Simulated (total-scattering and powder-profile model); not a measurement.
# How small crystallites broaden the lines of Pb₃SO₆

Pb₃SO₆ (space group P2₁/m, No. 11), with a = 7.182 Å, b = 5.785 Å, c = 8.053 Å and β = 102.4°. The lines were simulated for Cu Kα₁ and Kα₂ radiation with everything equal but the crystallites: large ones, ones of 30 nm and 8 nm, and ones with a microstrain of 0.4 %. The left panel shows the shape that the simulation gives one line, without its neighbours; the right one shows the widths of all lines. All widths are those of the Kα₁ line alone; the Kα₂ line beside it widens the peak that is measured.

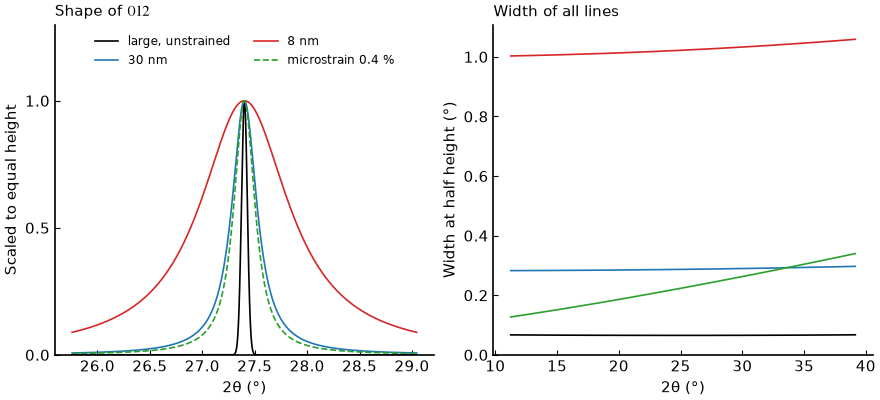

(012) at 27.4° is 0.065° wide for large, unstrained crystallites, which is the instrument's share, and 1.027° for crystallites of 8 nm. Scherrer's formula D = 0.9λ/(β cos θ), with the difference of 0.962° as β, gives 8.5 nm, close to the 8 nm put in. Microstrain, a spread of the lattice constants, broadens lines by 4ε tan θ and so acts most at high angles (0.127° to 0.340° wide over this range at 0.4 %), while the size broadens them by 1/cos θ, nearly evenly at low angles. That difference tells the two apart.
